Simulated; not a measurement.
# A wrong correction and its price: O_i in Ga₂O₃

An O interstitial, placed in a void with 5 neighbours (O_i) in Ga₂O₃ (C2/m), in a supercell of 120 atoms. The total energies were computed with r²SCAN. The same total energies are turned into formation energies twice: with the image charges screened by the host's static dielectric constant, and with the electronic dielectric constant.

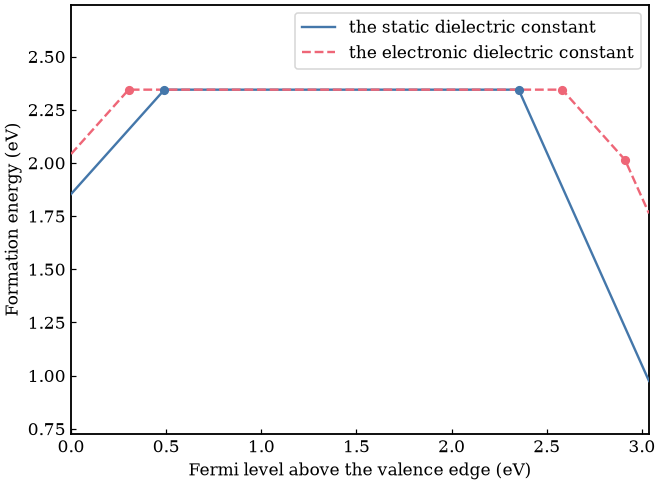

| charge state | static dielectric constant (eV) | the electronic dielectric constant (eV) | difference (eV) |
| --- | --- | --- | --- |
| +1 | 1.85 | 2.04 | 0.19 |
| 0 | 2.34 | 2.34 | 0.00 |
| −1 | 4.73 | 4.93 | 0.20 |
| −2 | 7.05 | 7.84 | 0.79 |

The ions were relaxed, so their share of the screening is missing; the state −2 shifts up by 0.79 eV, while the neutral one stays. The lowest states through the gap then read +1 → 0 → −1 → −2 in place of +1 → 0 → −2. Energies are for the Fermi level at the valence edge, with pure elements as references.

Measured cost of this study's runs, whether or not they are used above, on shared hosts:

| run | level | formula | atoms | charge | k-mesh | cutoff | hardware | runs | wall time |
| --- | --- | --- | --- | --- | --- | --- | --- | --- | --- |
| cell relaxation | r2SCAN | Ga2O3 | 10 | 0 | 9×9×5 | 500 eV | 1 × NVIDIA GB200 (shared by up to 2 runs) with 32 threads of Arm Neoverse V2 | 1 | 6.5 s |
| relaxation of atoms | r2SCAN | Ga2O3 | 120 | 0 | 1×1×1 | 500 eV | 1 × NVIDIA GB200 (shared by up to 2 runs) with 32 threads of Arm Neoverse V2 | 2 | 3.9 to 4.9 s each |
| SCF | r2SCAN | Ga2O3 | 10 | 0 | 9×9×5 | 500 eV | 1 × NVIDIA GB200 (shared by up to 2 runs) with 32 threads of Arm Neoverse V2 | 1 | 1.6 s |
| SCF | r2SCAN | Ga2O3 | 120 | 0 | 1×1×1 | 500 eV | 1 × NVIDIA GB200 (shared by up to 2 runs) with 32 threads of Arm Neoverse V2 | 2 | 1.9 to 2.7 s each |
| relaxation of atoms | r2SCAN | Ga48O73 | 121 | -2 to 0 | 1×1×1 | 500 eV | 1 × NVIDIA GB200 (shared by up to 2 runs) with 32 threads of Arm Neoverse V2 | 2 | 12 to 23 s each |
| relaxation of atoms | r2SCAN, spin-polarised | Ga48O73 | 121 | -2 to +1 | 1×1×1 | 500 eV | 1 × NVIDIA GB200 (shared by up to 2 runs) with 32 threads of Arm Neoverse V2 | 4 | 22 to 49 s each |
| relaxation of atoms | r2SCAN | Ga2O3 | 20 | 0 | 1×3×2 | 500 eV | 1 × NVIDIA GB200 (shared by up to 2 runs) with 32 threads of Arm Neoverse V2 | 1 | 2.4 s |
| SCF, from a saved state | r2SCAN | Ga48O73 | 121 | -2 to 0 | 2×2×2 | 500 eV | 1 × NVIDIA GB200 (shared by up to 2 runs) with 32 threads of Arm Neoverse V2 | 2 | 7.3 to 7.5 s each |
| SCF and fields at the nuclei, from a saved state | r2SCAN, spin-polarised | Ga48O73 | 121 | -2 to +1 | 2×2×2 | 500 eV | 1 × NVIDIA GB200 (shared by up to 2 runs) with 32 threads of Arm Neoverse V2 | 4 | 18 to 19 s each |
| SCF and bands | r2SCAN | Ga2O3 | 20 | 0 | 2×6×4 | 500 eV | 1 × NVIDIA GB200 (shared by up to 2 runs) with 32 threads of Arm Neoverse V2 | 1 | 9.5 s |
| place-levels (post-processing) | r2SCAN | Ga48O73 | 121 | 0 | – | – | 32 threads of Arm Neoverse V2 | 1 | 0.47 s |
| place-levels (post-processing) (altered settings) | r2SCAN | Ga48O73 | 121 | 0 | – | – | 32 threads of Arm Neoverse V2 | 1 | 0.4 s |

Each time is that of one step. Some steps read the files of earlier runs, which need not all be listed here.
